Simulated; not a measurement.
# Zone-centre vibrations of Se

Selenium (Se, space group P3₁21, No. 152); a = 3.946 Å and c = 5.120 Å. Zone-centre modes computed with LDA by linear response (a plane-wave cutoff of 420 eV and 12 × 12 × 8 k-points), at the computed lattice constants. Each line is drawn with a width of 4 cm⁻¹, chosen for the plot; the lines are those of transverse modes, and the longitudinal ones of polar modes lie higher.

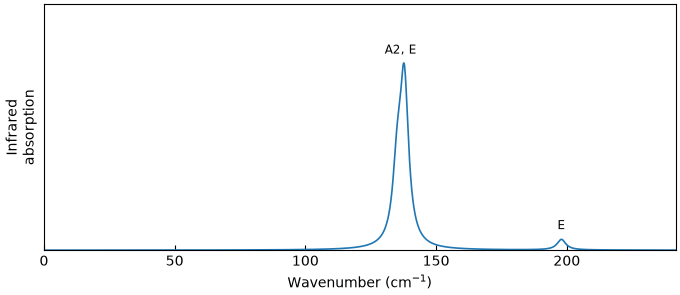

The primitive cell has three atoms, so there are 6 optical modes at the zone centre; they fall on four frequencies. The strongest infrared line is the E one at 137.8 cm⁻¹.

```
frequency (cm⁻¹)  modes  symmetry  infrared (strongest = 100)
           135.1      1        A2                          42
           137.8      2         E                         100
           176.2      1        A1                           0
           197.9      2         E                         6.5
```

Cost of the run (DFPT phonons, LDA, Se, 3 atoms, k-mesh 12×12×8, cutoff 420 eV): 6.3 min of wall time on 4 threads of Intel Xeon at 2.70GHz, shared host.
